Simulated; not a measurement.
## Run report: Sr4NCl8, geometry relaxation (part 1 of 2)

The run: geometry relaxation of Sr4NCl8 (defect cell, 13 atoms in the cell). Method and program: DFT PBE-D3(BJ), scalar-relativistic, plane waves, PAW, spin-polarised.

The structure derives from an entry of the Crystallography Open Database. It belongs to a series of runs on one base structure; here: end point B relaxed. Figures and captions count atoms from 1; the log counts them from 0 in places.

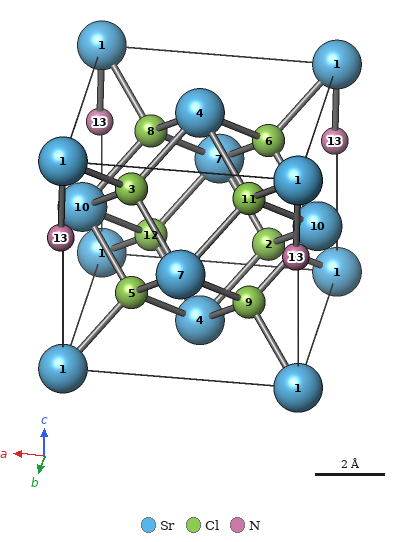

**Figure 1.** The input geometry (ball-and-stick view of the cell of the calculation, seen at an oblique angle; atoms are numbered from 1 in the order of the input).

## Input file
```yaml
crystal:
  lattice:
    - [6.971, 0.0, 0.0]
    - [0.0, 6.971, 0.0]
    - [0.0, 0.0, 6.971]
  atoms:
    - { symbol: Sr, position: [0.0, 0.0, 0.0] }
    - { symbol: Cl, position: [0.25, 0.25, 0.25] }
    - { symbol: Cl, position: [0.75, 0.75, 0.75] }
    - { symbol: Sr, position: [0.5, 0.5, 0.0] }
    - { symbol: Cl, position: [0.75, 0.75, 0.25] }
    - { symbol: Cl, position: [0.25, 0.25, 0.75] }
    - { symbol: Sr, position: [0.5, 0.0, 0.5] }
    - { symbol: Cl, position: [0.75, 0.25, 0.75] }
    - { symbol: Cl, position: [0.25, 0.75, 0.25] }
    - { symbol: Sr, position: [0.0, 0.5, 0.5] }
    - { symbol: Cl, position: [0.25, 0.75, 0.75] }
    - { symbol: Cl, position: [0.75, 0.25, 0.25] }
    - { symbol: "N", position: [0.00925065, 0.00082416, 0.63117591], spin: 1.0 }
magnetization:
  spin_polarized: true
basis:
  ecutwfc: 420.0
kpoints:
  mp_grid: { grid: [2, 2, 2] }
hamiltonian:
  xc: pbe
  dispersion: d3bj
scf:
  occupations: { method: fermi_dirac, width: 0.05 }
  lower_state_search: "off"
relax:
  f_tol: 0.03
  max_steps: 60
  adjacent_minimum: "off"
```

Run on 2 threads of Intel Xeon (Sapphire Rapids), 16 GiB of memory available, shared host.

Launch command:
```bash
dft run input.yaml --threads 2 --pin off --max-ram 5120MiB --backend cpu --events-out ev --progress --plain --runs-dir out
```

## Log
```
Engine: dft, x86_64-unknown-linux-gnu
Pseudopotentials: kind: paw
Pseudopotential: Sr, paw, valence charge 10, recommended cutoff 420 eV (normal), Sr.paw
Pseudopotential: Cl, paw, valence charge 7, recommended cutoff 420 eV (normal), Cl.paw
Pseudopotential: N, paw, valence charge 5, recommended cutoff 420 eV (normal), N.paw
Functional definition: PBE
  parameter kappa = 0.804
  parameter beta = 0.06672455060314922
  exchange = pbe_x(kappa = kappa, mu = beta*pi^2/3)
  correlation = pbe_c(beta = beta)
Crystal: 13 atoms, lattice volume = 338.755 Å³
Basis set: ecut = 420 eV, 6619 PW (Γ), exchange–correlation on 96×96×96 points (8 copies of the dense FFT grid, shifted against one another)
Bands: 64, of which v1, the nominal top of the filled ones, is band 51 counted from 1 (50 counted from 0)
Symmetry: 1 space group operations
Space group: P1 (ITA 1), of the structure as read, at distance tolerance 7.0e-5 Å
Magnetic group: BNS 1.1 (UNI 1), of the structure as read, at distance tolerance 7.0e-5 Å
k-points: 8
Non-local potential: Sr, projectors of the file, l = 0: 3, l = 1: 2, l = 2: 2
Non-local potential: Cl, projectors of the file, l = 0: 2, l = 1: 2, l = 2: 2
Non-local potential: N, projectors of the file, l = 0: 2, l = 1: 2, l = 2: 1
PAW form: soft (Blöchl's): semilocal exchange-correlation on the pseudo side does not see the compensation charge
PAW one-centre angular grid: Sr, 110 points (default); XC on 64 Gauss nodes
PAW one-centre angular grid: Cl, 110 points (default); XC on 64 Gauss nodes
PAW one-centre angular grid: N, 110 points (default); XC on 64 Gauss nodes
Initial density: superposition of atomic densities (chi_scale 0.1, normalization cell, long waves kept (reshape's long-wave potential 0.04 eV rms))
Starting moments: Σ|m| = 1 μB on 1 of 13 sites
Initial wavefunctions: pseudopotential atomic-orbital guess
Functional: x = pbe(κ = 0.804, μ = 0.2195149727645171), c = pbe(β = 0.06672455060314922)
SCF iter   1: F=—  HF=-23228.220223 eV  |F-HF|=—  |Δ(HF+E_count)|=         —  Δρ=2.69e-2 (↑2.31e-2 ↓2.69e-2)  dr2=1.35e1  dr2_m=5.59e-2  M=1.003 μB ∫|m|=1.094 μB  β_m=0.30  ethr=3.10e-3  ⟨swp⟩=10.4  Hψ=6207  notcnv=0  defer=14
preconditioner: auto → Kerker (q_TF=auto, 2.230 Å⁻¹)  [metal: Δε(μ)=0.051 eV  Ē_g=9.160 eV  σ=0.050 eV  W_gap=0.25  n_scr=80 (ndim 8)  ℏωp=16.8 eV  f_vac=0.013  D(μ)=4.40/eV (n_scr^D=18)]
spin=Collinear: Kerker preconditioning applied to the charge; magnetization (m = ρ↑ − ρ↓) channel mixes plain (no charge-response kernel on spin).
SCF iter   2: F=—  HF=-23225.995334 eV  |F-HF|=—  |Δ(HF+E_count)|=    2.22e0  Δρ=1.94e-2 (↑1.59e-2 ↓1.94e-2)  dr2=7.32e0  dr2_m=3.82e-2  M=1.044 μB ∫|m|=1.120 μB  β_m=1.00  ethr=3.10e-3  ⟨swp⟩=4.0  Hψ=2117  notcnv=0  defer=98
SCF iter   3: F=—  HF=-23223.398639 eV  |F-HF|=—  |Δ(HF+E_count)|=    2.60e0  Δρ=1.74e-2 (↑1.74e-2 ↓1.70e-2)  dr2=1.15e0  dr2_m=6.19e-1  M=2.322 μB ∫|m|=2.330 μB  β_m=1.00  ethr=3.10e-3  ⟨swp⟩=5.5  Hψ=2105  notcnv=0  defer=98
SCF iter   4: F=—  HF=-23223.801370 eV  |F-HF|=—  |Δ(HF+E_count)|=   4.03e-1  Δρ=1.55e-2 (↑1.52e-2 ↓1.55e-2)  dr2=1.22e0  dr2_m=3.18e-1  M=2.999 μB ∫|m|=3.015 μB  β_m=1.00  ethr=1.14e-3  ⟨swp⟩=3.4  Hψ=1804  notcnv=0  defer=94
SCF iter   5: F=—  HF=-23223.860415 eV  |F-HF|=—  |Δ(HF+E_count)|=   5.90e-2  Δρ=8.01e-3 (↑8.01e-3 ↓5.42e-3)  dr2=6.67e-1  dr2_m=1.77e-2  M=3.000 μB ∫|m|=3.031 μB  β_m=1.00  ethr=1.14e-3  ⟨swp⟩=3.1  Hψ=1719  notcnv=0  defer=96
SCF iter   6: F=—  HF=-23223.722568 eV  |F-HF|=—  |Δ(HF+E_count)|=   1.38e-1  Δρ=8.08e-3 (↑8.08e-3 ↓4.22e-3)  dr2=1.77e-1  dr2_m=2.01e-2  M=3.000 μB ∫|m|=3.036 μB  β_m=1.00  ethr=6.61e-4  ⟨swp⟩=3.8  Hψ=2106  notcnv=0  defer=108
SCF iter   7: F=—  HF=-23223.744388 eV  |F-HF|=—  |Δ(HF+E_count)|=   2.18e-2  Δρ=2.84e-3 (↑2.84e-3 ↓1.82e-3)  dr2=4.68e-2  dr2_m=3.53e-3  M=3.000 μB ∫|m|=3.037 μB  β_m=1.00  ethr=1.75e-4  ⟨swp⟩=2.6  Hψ=1474  notcnv=0  defer=111
SCF iter   8: F=—  HF=-23223.788174 eV  |F-HF|=—  |Δ(HF+E_count)|=   4.38e-2  Δρ=2.10e-3 (↑2.10e-3 ↓1.80e-3)  dr2=3.06e-2  dr2_m=6.92e-4  M=3.000 μB ∫|m|=3.036 μB  β_m=0.30  ethr=4.63e-5  ⟨swp⟩=2.9  Hψ=1700  notcnv=0  defer=111
Mixer restart at iter 8: flushing history
spin-set hold released at iteration 8 (site moments contracting): the magnetisation degrees of freedom join the quasi-Newton model from the next iteration; the mixer history was flushed
SCF iter   9: F=—  HF=-23223.797506 eV  |F-HF|=—  |Δ(HF+E_count)|=   9.33e-3  Δρ=1.47e-3 (↑1.47e-3 ↓1.25e-3)  dr2=1.52e-2  dr2_m=3.69e-4  M=3.000 μB ∫|m|=3.036 μB  β_m=0.64  ethr=3.03e-5  ⟨swp⟩=2.0  Hψ=1040  notcnv=0  defer=111
SCF iter  10: F=—  HF=-23223.812056 eV  |F-HF|=—  |Δ(HF+E_count)|=   1.45e-2  Δρ=2.27e-4 (↑2.22e-4 ↓2.27e-4)  dr2=1.74e-3  dr2_m=5.60e-6  M=3.000 μB ∫|m|=3.037 μB  β_m=0.77  ethr=1.51e-5  ⟨swp⟩=2.5  Hψ=1615  notcnv=0  defer=112
SCF iter  11: F=—  HF=-23223.813774 eV  |F-HF|=—  |Δ(HF+E_count)|=   1.72e-3  Δρ=1.19e-4 (↑1.19e-4 ↓1.16e-4)  dr2=5.70e-4  dr2_m=1.81e-6  M=3.000 μB ∫|m|=3.037 μB  β_m=0.88  ethr=1.72e-6  ⟨swp⟩=2.0  Hψ=1437  notcnv=0  defer=112
SCF iter  12: F=—  HF=-23223.814725 eV  |F-HF|=—  |Δ(HF+E_count)|=   9.51e-4  Δρ=2.98e-5 (↑2.55e-5 ↓2.98e-5)  dr2=2.86e-5  dr2_m=2.79e-7  M=3.000 μB ∫|m|=3.037 μB  β_m=0.94  ethr=5.65e-7  ⟨swp⟩=2.0  Hψ=1423  notcnv=0  defer=112
SCF iter  13: F=-23223.814734 eV  HF=-23223.814736 eV  |F-HF|=2.09e-6  |Δ(HF+E_count)|=   1.09e-5  Δρ=1.13e-5 (↑1.13e-5 ↓1.13e-5)  dr2=5.91e-6  dr2_m=2.55e-8  M=3.000 μB ∫|m|=3.037 μB  ethr=2.23e-8  ⟨swp⟩=4.0  Hψ=3359  notcnv=0
SCF 1 converged in 13 iterations: F = -23223.814734 eV  dr2 = 5.91e-6
  greatest PAW one-centre occupation: 0.987 electrons in one spin orbital (limit 2), on the Sr atom at site 3 (counted from 0), in its partial waves of l = 0
relax step   1: F+E_penalty+E_count = -23223.81473373 eV  Δ(F+E_penalty+E_count) = +0.000e0 eV  max|allowed force component| = 1.384e0 eV/Å  Δτ_max = 0.0000 Å  (13 SCF iters, dr2 threshold 2.25e-5 eV, accepted)
Initial density: handed on by an earlier stage of this run
Starting moments: Σ|m| = 1 μB on 1 of 13 sites; this step starts from the density that it was given
Initial wavefunctions: those handed on with the density
iter 1 solved again at ethr=8.42e-5 eV; its pass at ethr=3.10e-3 eV (dr2=8.50e-2 eV) is discarded
SCF iter   1: F=—  HF=-23223.923904 eV  |F-HF|=—  |Δ(HF+E_count)|=         —  Δρ=8.06e-3 (↑8.06e-3 ↓6.22e-3)  dr2=8.43e-2  dr2_m=1.30e-1  M=3.000 μB ∫|m|=3.041 μB  β_m=0.30  ethr=8.42e-5  ⟨swp⟩=2.1  Hψ=3757  notcnv=0  defer=90
preconditioner: auto → Resta (q_TF=auto, 2.230 Å⁻¹)  ε∞=3.1  [insulator: Δε(μ)=2.069 eV  Ē_g=13.403 eV  σ=0.050 eV  W_gap=1.00  n_scr=80 (ndim 8)  ℏωp=19.5 eV  f_vac=0.070  D(μ)=0.00/eV (n_scr^D=0)  ε∞_Penn≈3.1]
spin=Collinear: Resta preconditioning applied to the charge; magnetization (m = ρ↑ − ρ↓) channel mixes plain (no charge-response kernel on spin).
SCF iter   2: F=—  HF=-23223.994956 eV  |F-HF|=—  |Δ(HF+E_count)|=   7.11e-2  Δρ=5.81e-3 (↑5.81e-3 ↓4.78e-3)  dr2=2.45e-2  dr2_m=7.87e-2  M=3.000 μB ∫|m|=3.040 μB  β_m=0.63  ethr=8.35e-5  ⟨swp⟩=2.5  Hψ=1410  notcnv=0  defer=90
SCF iter   3: F=—  HF=-23224.118754 eV  |F-HF|=—  |Δ(HF+E_count)|=   1.24e-1  Δρ=1.94e-3 (↑8.26e-4 ↓1.94e-3)  dr2=4.08e-3  dr2_m=5.78e-3  M=3.000 μB ∫|m|=3.038 μB  β_m=0.82  ethr=2.42e-5  ⟨swp⟩=2.9  Hψ=2017  notcnv=0  defer=90
SCF iter   4: F=—  HF=-23224.126676 eV  |F-HF|=—  |Δ(HF+E_count)|=   7.92e-3  Δρ=4.46e-4 (↑4.46e-4 ↓3.53e-4)  dr2=1.82e-3  dr2_m=1.54e-4  M=3.000 μB ∫|m|=3.038 μB  β_m=0.74  ethr=4.04e-6  ⟨swp⟩=2.2  Hψ=1782  notcnv=0  defer=90
SCF iter   5: F=—  HF=-23224.126337 eV  |F-HF|=—  |Δ(HF+E_count)|=   3.39e-4  Δρ=8.07e-5 (↑8.07e-5 ↓5.20e-5)  dr2=2.23e-5  dr2_m=8.75e-6  M=3.000 μB ∫|m|=3.037 μB  β_m=0.85  ethr=1.81e-6  ⟨swp⟩=2.0  Hψ=1537  notcnv=0  defer=90
SCF iter   6: F=-23224.126348 eV  HF=-23224.126349 eV  |F-HF|=5.09e-7  |Δ(HF+E_count)|=   1.19e-5  Δρ=1.63e-5 (↑1.63e-5 ↓1.50e-5)  dr2=3.51e-6  dr2_m=3.36e-7  M=3.000 μB ∫|m|=3.037 μB  ethr=2.20e-8  ⟨swp⟩=3.4  Hψ=2691  notcnv=0
SCF 2 converged in 6 iterations: F = -23224.126348 eV  dr2 = 3.51e-6
relax step   2: F+E_penalty+E_count = -23224.12634819 eV  Δ(F+E_penalty+E_count) = -3.116e-1 eV  max|allowed force component| = 6.302e-1 eV/Å  Δτ_max = 0.1998 Å  (6 SCF iters, dr2 threshold 1.00e-4 eV, accepted)
SCF iter   1: F=—  HF=-23223.999988 eV  |F-HF|=—  |Δ(HF+E_count)|=         —  Δρ=7.95e-3 (↑7.95e-3 ↓6.09e-3)  dr2=5.11e-2  dr2_m=1.37e-1  M=3.000 μB ∫|m|=3.042 μB  β_m=0.30  ethr=4.93e-4  ⟨swp⟩=5.2  Hψ=2415  notcnv=0  defer=107
preconditioner: auto → Resta (q_TF=auto, 2.230 Å⁻¹)  ε∞=3.1  [insulator: Δε(μ)=2.279 eV  Ē_g=13.406 eV  σ=0.050 eV  W_gap=1.00  n_scr=80 (ndim 8)  ℏωp=19.5 eV  f_vac=0.071  D(μ)=0.00/eV (n_scr^D=0)  ε∞_Penn≈3.1]
spin=Collinear: Resta preconditioning applied to the charge; magnetization (m = ρ↑ − ρ↓) channel mixes plain (no charge-response kernel on spin).
SCF iter   2: F=—  HF=-23224.106880 eV  |F-HF|=—  |Δ(HF+E_count)|=   1.07e-1  Δρ=5.74e-3 (↑5.74e-3 ↓4.86e-3)  dr2=1.04e-2  dr2_m=8.37e-2  M=3.000 μB ∫|m|=3.041 μB  β_m=0.65  ethr=5.06e-5  ⟨swp⟩=2.6  Hψ=1679  notcnv=0  defer=102
SCF iter   3: F=—  HF=-23224.247563 eV  |F-HF|=—  |Δ(HF+E_count)|=   1.41e-1  Δρ=1.84e-3 (↑8.69e-4 ↓1.84e-3)  dr2=3.55e-3  dr2_m=5.52e-3  M=3.000 μB ∫|m|=3.038 μB  β_m=0.81  ethr=1.03e-5  ⟨swp⟩=3.0  Hψ=1980  notcnv=0  defer=102
SCF iter   4: F=—  HF=-23224.248240 eV  |F-HF|=—  |Δ(HF+E_count)|=   6.78e-4  Δρ=3.96e-4 (↑3.96e-4 ↓3.12e-4)  dr2=1.35e-3  dr2_m=1.45e-4  M=3.000 μB ∫|m|=3.038 μB  β_m=0.75  ethr=3.51e-6  ⟨swp⟩=2.2  Hψ=1673  notcnv=0  defer=102
SCF iter   5: F=—  HF=-23224.248008 eV  |F-HF|=—  |Δ(HF+E_count)|=   2.33e-4  Δρ=6.61e-5 (↑6.46e-5 ↓6.61e-5)  dr2=1.93e-5  dr2_m=1.05e-5  M=3.000 μB ∫|m|=3.038 μB  β_m=0.87  ethr=1.33e-6  ⟨swp⟩=2.0  Hψ=1399  notcnv=0  defer=102
SCF iter   6: F=-23224.248017 eV  HF=-23224.248017 eV  |F-HF|=7.32e-8  |Δ(HF+E_count)|=   9.22e-6  Δρ=9.96e-6 (↑9.80e-6 ↓9.96e-6)  dr2=1.33e-6  dr2_m=6.84e-8  M=3.000 μB ∫|m|=3.038 μB  ethr=1.91e-8  ⟨swp⟩=4.0  Hψ=3108  notcnv=0
SCF 3 converged in 6 iterations: F = -23224.248017 eV  dr2 = 1.33e-6
relax step   3: F+E_penalty+E_count = -23224.24801689 eV  Δ(F+E_penalty+E_count) = -1.217e-1 eV  max|allowed force component| = 4.064e-1 eV/Å  Δτ_max = 0.2000 Å  (6 SCF iters, dr2 threshold 2.48e-5 eV, accepted)
SCF iter   1: F=—  HF=-23224.037832 eV  |F-HF|=—  |Δ(HF+E_count)|=         —  Δρ=7.99e-3 (↑7.99e-3 ↓6.30e-3)  dr2=4.20e-2  dr2_m=1.46e-1  M=3.000 μB ∫|m|=3.043 μB  β_m=0.30  ethr=4.72e-4  ⟨swp⟩=5.5  Hψ=2437  notcnv=0  defer=99
preconditioner: auto → Resta (q_TF=auto, 2.230 Å⁻¹)  ε∞=3.1  [insulator: Δε(μ)=2.362 eV  Ē_g=13.406 eV  σ=0.050 eV  W_gap=1.00  n_scr=80 (ndim 8)  ℏωp=19.5 eV  f_vac=0.070  D(μ)=0.00/eV (n_scr^D=0)  ε∞_Penn≈3.1]
spin=Collinear: Resta preconditioning applied to the charge; magnetization (m = ρ↑ − ρ↓) channel mixes plain (no charge-response kernel on spin).
SCF iter   2: F=—  HF=-23224.151497 eV  |F-HF|=—  |Δ(HF+E_count)|=   1.14e-1  Δρ=5.80e-3 (↑5.80e-3 ↓5.06e-3)  dr2=8.45e-3  dr2_m=8.90e-2  M=3.000 μB ∫|m|=3.042 μB  β_m=0.65  ethr=4.15e-5  ⟨swp⟩=3.1  Hψ=1746  notcnv=0  defer=94
SCF iter   3: F=—  HF=-23224.301742 eV  |F-HF|=—  |Δ(HF+E_count)|=   1.50e-1  Δρ=1.77e-3 (↑8.26e-4 ↓1.77e-3)  dr2=3.25e-3  dr2_m=5.11e-3  M=3.000 μB ∫|m|=3.040 μB  β_m=0.80  ethr=8.37e-6  ⟨swp⟩=3.1  Hψ=1989  notcnv=0  defer=94
SCF iter   4: F=—  HF=-23224.318217 eV  |F-HF|=—  |Δ(HF+E_count)|=   1.65e-2  Δρ=3.69e-4 (↑3.36e-4 ↓3.69e-4)  dr2=1.12e-3  dr2_m=1.86e-4  M=3.000 μB ∫|m|=3.040 μB  β_m=0.77  ethr=3.22e-6  ⟨swp⟩=2.3  Hψ=1621  notcnv=0  defer=95
SCF iter   5: F=—  HF=-23224.318085 eV  |F-HF|=—  |Δ(HF+E_count)|=   1.32e-4  Δρ=7.32e-5 (↑6.39e-5 ↓7.32e-5)  dr2=2.42e-5  dr2_m=1.15e-5  M=3.000 μB ∫|m|=3.039 μB  β_m=0.88  ethr=1.11e-6  ⟨swp⟩=2.0  Hψ=1355  notcnv=0  defer=95
SCF iter   6: F=-23224.318092 eV  HF=-23224.318092 eV  |F-HF|=3.20e-10  |Δ(HF+E_count)|=   7.09e-6  Δρ=1.67e-5 (↑1.05e-5 ↓1.67e-5)  dr2=1.45e-6  dr2_m=1.90e-7  M=3.000 μB ∫|m|=3.039 μB  ethr=2.39e-8  ⟨swp⟩=4.0  Hψ=3085  notcnv=0
SCF 4 converged in 6 iterations: F = -23224.318092 eV  dr2 = 1.45e-6
relax step   4: F+E_penalty+E_count = -23224.31809200 eV  Δ(F+E_penalty+E_count) = -7.008e-2 eV  max|allowed force component| = 2.107e-1 eV/Å  Δτ_max = 0.2000 Å  (6 SCF iters, dr2 threshold 3.42e-5 eV, accepted)
SCF iter   1: F=—  HF=-23224.055603 eV  |F-HF|=—  |Δ(HF+E_count)|=         —  Δρ=8.08e-3 (↑8.08e-3 ↓6.30e-3)  dr2=3.39e-2  dr2_m=1.51e-1  M=3.000 μB ∫|m|=3.043 μB  β_m=0.30  ethr=4.14e-4  ⟨swp⟩=6.1  Hψ=2463  notcnv=0  defer=90
preconditioner: auto → Resta (q_TF=auto, 2.230 Å⁻¹)  ε∞=3.1  [insulator: Δε(μ)=2.396 eV  Ē_g=13.404 eV  σ=0.050 eV  W_gap=1.00  n_scr=80 (ndim 8)  ℏωp=19.5 eV  f_vac=0.069  D(μ)=0.00/eV (n_scr^D=0)  ε∞_Penn≈3.1]
spin=Collinear: Resta preconditioning applied to the charge; magnetization (m = ρ↑ − ρ↓) channel mixes plain (no charge-response kernel on spin).
SCF iter   2: F=—  HF=-23224.168589 eV  |F-HF|=—  |Δ(HF+E_count)|=   1.13e-1  Δρ=5.85e-3 (↑5.85e-3 ↓5.13e-3)  dr2=7.49e-3  dr2_m=9.16e-2  M=3.000 μB ∫|m|=3.042 μB  β_m=0.65  ethr=3.36e-5  ⟨swp⟩=2.6  Hψ=1669  notcnv=0  defer=92
SCF iter   3: F=—  HF=-23224.324559 eV  |F-HF|=—  |Δ(HF+E_count)|=   1.56e-1  Δρ=1.71e-3 (↑7.51e-4 ↓1.71e-3)  dr2=3.02e-3  dr2_m=4.62e-3  M=3.000 μB ∫|m|=3.041 μB  β_m=0.82  ethr=7.42e-6  ⟨swp⟩=3.3  Hψ=1986  notcnv=0  defer=92
SCF iter   4: F=—  HF=-23224.345857 eV  |F-HF|=—  |Δ(HF+E_count)|=   2.13e-2  Δρ=3.58e-4 (↑2.97e-4 ↓3.58e-4)  dr2=9.78e-4  dr2_m=1.66e-4  M=3.000 μB ∫|m|=3.041 μB  β_m=0.78  ethr=2.99e-6  ⟨swp⟩=2.4  Hψ=1641  notcnv=0  defer=93
SCF iter   5: F=—  HF=-23224.345742 eV  |F-HF|=—  |Δ(HF+E_count)|=   1.15e-4  Δρ=6.61e-5 (↑6.44e-5 ↓6.61e-5)  dr2=2.53e-5  dr2_m=9.60e-6  M=3.000 μB ∫|m|=3.041 μB  β_m=0.89  ethr=9.68e-7  ⟨swp⟩=2.0  Hψ=1337  notcnv=0  defer=93
SCF iter   6: F=-23224.345748 eV  HF=-23224.345748 eV  |F-HF|=1.55e-7  |Δ(HF+E_count)|=   5.52e-6  Δρ=2.02e-5 (↑9.35e-6 ↓2.02e-5)  dr2=1.58e-6  dr2_m=2.56e-7  M=3.000 μB ∫|m|=3.041 μB  ethr=1.18e-8  ⟨swp⟩=4.5  Hψ=3465  notcnv=0
SCF 5 converged in 6 iterations: F = -23224.345748 eV  dr2 = 1.58e-6
relax step   5: F+E_penalty+E_count = -23224.34574789 eV  Δ(F+E_penalty+E_count) = -2.766e-2 eV  max|allowed force component| = 3.596e-2 eV/Å  Δτ_max = 0.2000 Å  (6 SCF iters, dr2 threshold 1.19e-5 eV, accepted)
```

Cost: the PBE-D3(BJ) relaxation behind this (13 atoms in its input) took 30 s of wall time on 2 threads of Intel Xeon Platinum 8488C (Sapphire Rapids). The machine was shared, and the program was a development build.
